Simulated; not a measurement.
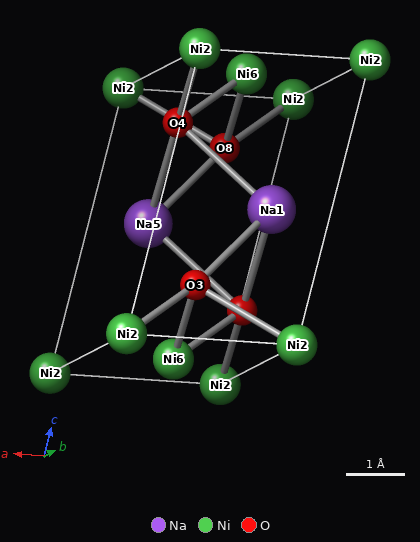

The structure (ball-and-stick view of the reduced cell, seen at an oblique angle; atoms are numbered from 1 in the order of the input). An atom can appear more than once, as a periodic image. Near neighbours in the periodic cell (some may lie outside the picture): Na has 6 O at 2.29 to 2.34 Å; Ni has 6 O at 1.95 to 2.17 Å; O has 3 Na at 2.29 to 2.34 Å and 3 Ni at 1.95 to 2.17 Å.

Single-point calculation of NaNiO2 (part 1 of 2)

- system: NaNiO2 (C2/m, 8 atoms in the cell)
- method: DFT PBE, scalar-relativistic, plane waves, PAW, spin-polarised

The structure derives from an entry of the Crystallography Open Database. It belongs to a series of runs on one base structure; here: antiferromagnetic, doubled cell, propagation vector (0, 1/2, 0). Figures and captions count atoms from 1; the log counts them from 0 in places.

What the program printed
```
Engine: dft, x86_64-unknown-linux-gnu
Pseudopotentials: kind: paw
Pseudopotential: Na, paw, valence charge 9, recommended cutoff 420 eV (normal), Na.paw
Pseudopotential: Ni, paw, valence charge 18, recommended cutoff 420 eV (normal), Ni.paw
Pseudopotential: O, paw, valence charge 6, recommended cutoff 420 eV (normal), O.paw
Functional definition: PBE
  parameter kappa = 0.804
  parameter beta = 0.06672455060314922
  exchange = pbe_x(kappa = kappa, mu = beta*pi^2/3)
  correlation = pbe_c(beta = beta)
Crystal: 8 atoms, lattice volume = 79.817 Å³
Basis set: ecut = 420 eV, 1561 PW (Γ), exchange–correlation on 48×90×80 points (8 copies of the dense FFT grid, shifted against one another)
Bands: 50, of which v1, the nominal top of the filled ones, is band 39 counted from 1 (38 counted from 0)
Symmetry: 2 space group operations
Space group: P-1 (ITA 2), of the structure as read, at distance tolerance 4.3e-5 Å
Magnetic group: BNS 2.7 (UNI 7), of the structure as read, at distance tolerance 4.3e-5 Å
k-points: 516 of 1024
Non-local potential: Na, projectors of the file, l = 0: 3, l = 1: 2, l = 2: 1
Non-local potential: Ni, projectors of the file, l = 0: 3, l = 1: 2, l = 2: 3, l = 3: 1
Non-local potential: O, projectors of the file, l = 0: 2, l = 1: 2, l = 2: 1
PAW form: soft (Blöchl's): semilocal exchange-correlation on the pseudo side does not see the compensation charge
PAW one-centre angular grid: Na, 110 points (default); XC on 64 Gauss nodes
PAW one-centre angular grid: Ni, 590 points (default); XC on 64 Gauss nodes
PAW one-centre angular grid: O, 110 points (default); XC on 64 Gauss nodes
Initial density: superposition of atomic densities (chi_scale 0.1, normalization cell, long waves kept (reshape's long-wave potential 0.10 eV rms))
Starting moments: Σ|m| = 4 μB on 2 of 8 sites
Starting magnetic order: antiferromagnet; a translation exchanges its spin sublattices: spin-degenerate at every k-point
Initial wavefunctions: pseudopotential atomic-orbital guess
Functional: x = pbe(κ = 0.804, μ = 0.2195149727645171), c = pbe(β = 0.06672455060314922)
the translation (0, 0.5, 0) carries every atom to within crystal.symmetry.tolerance of an atom of its element with the starting moment reversed, but both spin channels are solved: the dense FFT box has an odd point count along it
SCF iter   1: F=—  HF=-16926.619328 eV  |F-HF|=—  |Δ(HF+E_count)|=         —  Δρ=1.82e-1 (↑1.82e-1 ↓1.82e-1)  dr2=4.83e1  dr2_m=9.00e0  M=0.000 μB ∫|m|=1.351 μB  β_m=0.30  ethr=3.10e-3  ⟨swp⟩=5.5  Hψ=173086  notcnv=0  defer=402
preconditioner: auto → Kerker (q_TF=auto, 2.718 Å⁻¹)  [metal: Δε(μ)=0.001 eV  Ē_g=17.390 eV  σ=0.100 eV  W_gap=0.01  n_scr=30 (ndim 8)  ℏωp=31.7 eV  f_vac=0.000  D(μ)=5.14/eV (n_scr^D=54)]
spin=Collinear: Kerker preconditioning applied to the charge; magnetization (m = ρ↑ − ρ↓) channel mixes plain (no charge-response kernel on spin).
SCF iter   2: F=—  HF=-16921.599821 eV  |F-HF|=—  |Δ(HF+E_count)|=    5.02e0  Δρ=8.64e-2 (↑8.64e-2 ↓8.64e-2)  dr2=7.45e0  dr2_m=2.53e0  M=-0.000 μB ∫|m|=2.591 μB  β_m=0.30  ethr=3.10e-3  ⟨swp⟩=3.3  Hψ=121436  notcnv=0  defer=3458
Mixer restart at iter 2: flushing history
spin-set hold released at iteration 2 (the charge has settled, or the pull on large starting moments outlasts its swing): the magnetisation degrees of freedom join the quasi-Newton model from the next iteration; the mixer history was flushed
SCF iter   3: F=—  HF=-16920.921529 eV  |F-HF|=—  |Δ(HF+E_count)|=   6.78e-1  Δρ=6.66e-2 (↑6.66e-2 ↓6.66e-2)  dr2=1.94e0  dr2_m=2.55e0  M=-0.000 μB ∫|m|=2.205 μB  β_m=0.39  ethr=3.10e-3  ⟨swp⟩=3.0  Hψ=108172  notcnv=0  defer=4078
SCF iter   4: F=—  HF=-16920.930244 eV  |F-HF|=—  |Δ(HF+E_count)|=   8.71e-3  Δρ=4.36e-2 (↑4.36e-2 ↓4.36e-2)  dr2=1.14e0  dr2_m=1.01e0  M=0.000 μB ∫|m|=2.223 μB  β_m=0.30  ethr=2.49e-3  ⟨swp⟩=2.0  Hψ=70642  notcnv=0  defer=4276
SCF iter   5: F=—  HF=-16920.971488 eV  |F-HF|=—  |Δ(HF+E_count)|=   4.12e-2  Δρ=2.07e-2 (↑2.07e-2 ↓2.07e-2)  dr2=4.19e-1  dr2_m=2.31e-1  M=-0.000 μB ∫|m|=2.131 μB  β_m=0.57  ethr=1.47e-3  ⟨swp⟩=2.0  Hψ=54292  notcnv=0  defer=4276
SCF iter   6: F=—  HF=-16920.947419 eV  |F-HF|=—  |Δ(HF+E_count)|=   2.41e-2  Δρ=3.41e-3 (↑3.35e-3 ↓3.41e-3)  dr2=8.05e-2  dr2_m=2.18e-3  M=0.001 μB ∫|m|=2.054 μB  β_m=0.78  ethr=5.37e-4  ⟨swp⟩=3.1  Hψ=95009  notcnv=0  defer=3984
SCF iter   7: F=—  HF=-16920.931197 eV  |F-HF|=—  |Δ(HF+E_count)|=   1.62e-2  Δρ=2.78e-3 (↑2.57e-3 ↓2.78e-3)  dr2=1.47e-2  dr2_m=3.72e-4  M=-0.005 μB ∫|m|=2.024 μB  β_m=0.89  ethr=1.03e-4  ⟨swp⟩=2.0  Hψ=73928  notcnv=0  defer=3974
SCF iter   8: F=—  HF=-16920.931900 eV  |F-HF|=—  |Δ(HF+E_count)|=   7.03e-4  Δρ=3.53e-3 (↑3.53e-3 ↓3.39e-3)  dr2=2.71e-2  dr2_m=6.02e-4  M=0.031 μB ∫|m|=2.025 μB  β_m=0.66  ethr=1.88e-5  ⟨swp⟩=2.0  Hψ=86148  notcnv=0  defer=3974
SCF iter   9: F=—  HF=-16920.929512 eV  |F-HF|=—  |Δ(HF+E_count)|=   2.39e-3  Δρ=1.39e-3 (↑1.04e-3 ↓1.39e-3)  dr2=3.62e-3  dr2_m=1.13e-4  M=-0.011 μB ∫|m|=2.025 μB  β_m=0.58  ethr=1.88e-5  ⟨swp⟩=2.1  Hψ=61237  notcnv=0  defer=3940
SCF iter  10: F=—  HF=-16920.929298 eV  |F-HF|=—  |Δ(HF+E_count)|=   2.13e-4  Δρ=5.71e-4 (↑4.12e-4 ↓5.71e-4)  dr2=5.94e-4  dr2_m=5.29e-5  M=-0.002 μB ∫|m|=2.026 μB  β_m=0.79  ethr=4.64e-6  ⟨swp⟩=1.1  Hψ=55796  notcnv=0  defer=3797
SCF iter  11: F=—  HF=-16920.929434 eV  |F-HF|=—  |Δ(HF+E_count)|=   1.36e-4  Δρ=3.18e-4 (↑3.08e-4 ↓3.18e-4)  dr2=2.53e-4  dr2_m=1.09e-5  M=-0.000 μB ∫|m|=2.028 μB  β_m=0.77  ethr=7.62e-7  ⟨swp⟩=2.0  Hψ=60192  notcnv=0  defer=3790
SCF iter  12: F=—  HF=-16920.929431 eV  |F-HF|=—  |Δ(HF+E_count)|=   2.91e-6  Δρ=7.39e-5 (↑7.39e-5 ↓7.12e-5)  dr2=9.18e-6  dr2_m=4.61e-7  M=0.000 μB ∫|m|=2.028 μB  β_m=0.85  ethr=3.24e-7  ⟨swp⟩=2.3  Hψ=65260  notcnv=0  defer=3790
SCF iter  13: F=—  HF=-16920.929442 eV  |F-HF|=—  |Δ(HF+E_count)|=   1.11e-5  Δρ=2.65e-5 (↑2.65e-5 ↓2.44e-5)  dr2=1.84e-6  dr2_m=5.91e-8  M=0.000 μB ∫|m|=2.028 μB  β_m=0.87  ethr=1.18e-8  ⟨swp⟩=2.0  Hψ=68888  notcnv=0  defer=3786
SCF iter  14: F=—  HF=-16920.929443 eV  |F-HF|=—  |Δ(HF+E_count)|=   6.76e-7  Δρ=1.57e-5 (↑1.24e-5 ↓1.57e-5)  dr2=4.62e-7  dr2_m=2.81e-8  M=0.000 μB ∫|m|=2.028 μB  β_m=0.81  ethr=2.36e-9  ⟨swp⟩=2.0  Hψ=66141  notcnv=0  defer=3786
SCF iter  15: F=—  HF=-16920.929443 eV  |F-HF|=—  |Δ(HF+E_count)|=   9.44e-8  Δρ=7.60e-6 (↑7.60e-6 ↓6.97e-6)  dr2=1.05e-7  dr2_m=1.12e-8  M=-0.000 μB ∫|m|=2.028 μB  β_m=0.73  ethr=5.93e-10  ⟨swp⟩=2.0  Hψ=68581  notcnv=0  defer=3786
SCF iter  16: F=-16920.929443 eV  HF=-16920.929443 eV  |F-HF|=5.30e-9  |Δ(HF+E_count)|=   3.96e-9  Δρ=3.06e-6 (↑2.15e-6 ↓3.06e-6)  dr2=1.10e-8  dr2_m=2.13e-9  M=0.000 μB ∫|m|=2.028 μB  ethr=1.28e-10  ⟨swp⟩=13.8  Hψ=318165  notcnv=0
SCF 1 converged in 16 iterations: F = -16920.929443 eV  dr2 = 1.10e-8
  greatest PAW one-centre occupation: 1.001 electrons in one spin orbital (limit 2), on the Ni atom at site 5 (counted from 0), in its partial waves of l = 1
```

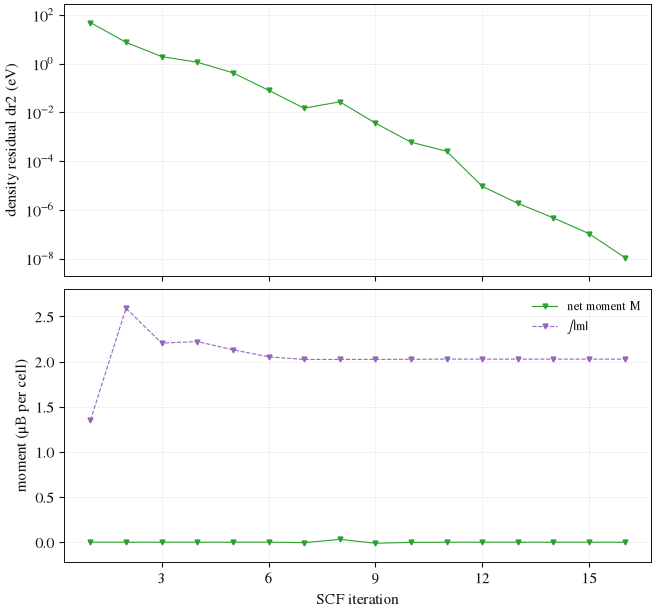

Convergence of the self-consistent field: density residual dr2 and magnetic moment against the SCF iteration. The residual falls almost steadily, with no more than small rises. The net moment stays at 0.0 μB per cell.

```
SCF converged after 16 iterations
Magnetization: 0.0000 μB (39.0000 up, 39.0000 down)
Absolute magnetization: 2.0270 μB (∫|ρ↑−ρ↓|, with the PAW one-centre terms)
Spin contamination: 0.9790 ħ² per cell (⟨S²⟩ above its minimum at these occupations)
Per-site moments (μB) at R_I (Å): [(8.529049044758085e-8, 0.9450107060110879), (0.7179947087358562, 0.8050066510995131), (0.10756200171899581, 0.8050066510995131), (-0.10755836803025152, 0.8050066510995132), (8.52904903385547e-8, 0.9450107060110878), (-0.717991446398272, 0.8050066510995131), (-0.10755836803025169, 0.8050066510995131), (0.1075620017189957, 0.8050066510995131)]
Free energy (F): -16920.929443 eV
Harris-Foulkes:  -16920.929443 eV  (|F-HF|=5.30e-9)
Internal energy: -16920.921992 eV  (E = F + TS)
E sigma→0 (E₀):  -16920.925718 eV
Entropy (-TS):   -0.007451 eV (-0.931 meV/atom)
Fermi energy:    9.695296 eV
--- Per-component energies (eV) ---
  E_band       = -1175.045996
  E_kinetic    = 1493.718999
  E_local      = -12397.143856  (includes V_loc(G=0)·N_el)
  E_nonlocal   = 1691.633900
  E_hartree    = 4992.568608
  E_xc         = -541.176662
  E_vxc        = -693.479410  (∫ρ·V_xc dr)
  E_paw        = -4408.892835  (= ΣΔE_a)
  E_vpaw       = -1254.928914  (= ΣTr[D̂ρ^β])
  E_aug_tail   = 0.010269  (compensation charges beyond the density's cutoff)
  E_ewald      = -7751.640415
  E_smearing   = -0.007451  (= −TS)
  E_closure    = 0.000000  (closes the sum)
  Σ components = -16920.929443   (vs F -16920.929443, Δ=0.00e0)
--- Forces (eV/Å), atoms counted from 1 ---
  atom   1  Na    -0.00000482    -0.00000675    -0.00001384
  atom   2  Ni     0.00000000     0.00000000     0.00000000
  atom   3  O      0.28961717    -0.00678157     0.87044222
  atom   4  O     -0.28959787     0.00683687    -0.87045113
  atom   5  Na     0.00000482     0.00000675     0.00001384
  atom   6  Ni     0.00000000     0.00000000     0.00000000
  atom   7  O      0.28959787    -0.00683687     0.87045113
  atom   8  O     -0.28961717     0.00678157    -0.87044222
  max |Σ_I F_I| component: 0.00e0 eV/Å
--- Stress (GPa, compression-positive) ---
        1.823015      -0.019426      -1.656527
       -0.019378      -0.456279       0.049872
       -1.656498       0.049893      -2.111661
  P = ⅓ Tr σ = -0.2483 GPa (-2.483 kbar)
--- Band table (eV; the first three rows and the last of 1032) ---
  k-point 0 ↑: bands = ["-94.8235", "-93.8739", "-55.2827", "-55.2628", "-55.0047", "-54.5698", "-54.5355", "-53.6619", "-41.0075", "-40.9754", "-13.1700", "-13.0245", "-12.9015", "-12.8776", "-12.8425", "-12.8326", "-9.4887", "-8.2380", "-7.9773", "-7.9633", "3.3309", "3.4124", "4.5813", "4.6703", "4.8117", "5.2541", "5.4925", "6.0791", "6.7185", "7.3886", "7.5365", "7.6138", "7.6978", "7.7252", "7.9357", "7.9485", "8.3781", "8.4375", "9.6696", "10.1920", "10.7555", "10.8615", "13.4167", "17.2182", "18.6494", "18.7036", "19.3889", "19.7586", "20.4347", "23.1054"]
  k-point 1 ↑: bands = ["-94.8235", "-93.8739", "-55.2827", "-55.2628", "-55.0047", "-54.5698", "-54.5355", "-53.6619", "-41.0075", "-40.9754", "-13.1700", "-13.0288", "-12.9015", "-12.8777", "-12.8425", "-12.8326", "-9.4546", "-8.2359", "-7.9976", "-7.9813", "3.2998", "3.4875", "4.5664", "4.6758", "4.8165", "5.2758", "5.5004", "6.1063", "6.7313", "7.3312", "7.4054", "7.6255", "7.7030", "7.7151", "7.9047", "7.9484", "8.3868", "8.4563", "9.6816", "10.2067", "10.7655", "10.8687", "13.6135", "17.1297", "18.1263", "19.1042", "19.3420", "19.6083", "20.6817", "23.0005"]
```

The PBE single point behind this (8 atoms in its input) took 4.5 min of wall time on one thread of Intel Xeon at 2.8 GHz (Skylake/Cascade Lake), with a peak memory of 2.3 GiB. The command was `dft run input.yaml --threads 1 --pin off --max-ram 2560MiB --backend cpu --events-out ev --progress --plain --runs-dir out`. The host was shared, and the program was a development build.
